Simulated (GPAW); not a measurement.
# The Ag L₃ edge of TiAg with and without a core hole

TiAg (space group P4/mmm, No. 123); a = 2.902 Å and c = 4.077 Å. Nearest to the absorbing atom are eight Ti at 2.89 Å and four Ag at 2.90 Å. GPAW gave the spectrum, with PBE and dipole transitions into the empty bands. The lines are broadened by a Gaussian of 2.4 eV full width that widens to 3.5 eV at 25 eV.

Both curves are for the same site and scaled to the same mean over the first 20 eV, so a change of the whole doesn't show. Each counts energy from its own Fermi level.

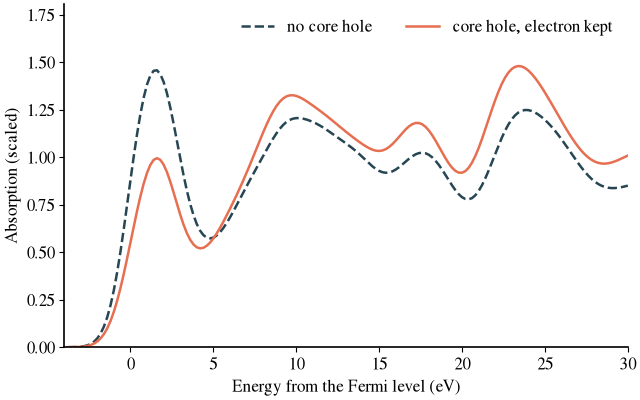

With the hole, the first 6 eV of the scaled curve hold 26 % less weight than without it. Point by point the curves differ by up to 32 % of the greatest height. In a metal the hole can pull levels below the Fermi level, where they fill and no longer absorb. Only the L₃ part is shown: the L₂ edge isn't added. The cell is small for a core hole: its images are 7.1 Å away.

Values given without a source come from calculations.

What the underlying runs cost (GPAW, PBE, TiAg, cutoff 430 eV), all on 4 MPI ranks of Arm Neoverse N1, shared host:

| run | atoms | k-mesh | spectrum's k-mesh | empty bands | core hole | wall time |
| --- | --- | --- | --- | --- | --- | --- |
| SCF | 2 | 9×9×6 | – | – | – | 14 s |
| core-level spectrum | 2 | 12×12×8 | 9×9×6 | 29 | – | 45 s |
| core-level spectrum | 16 | 4×4×4 | 5×5×5 | 206 | XCH | 17 min |
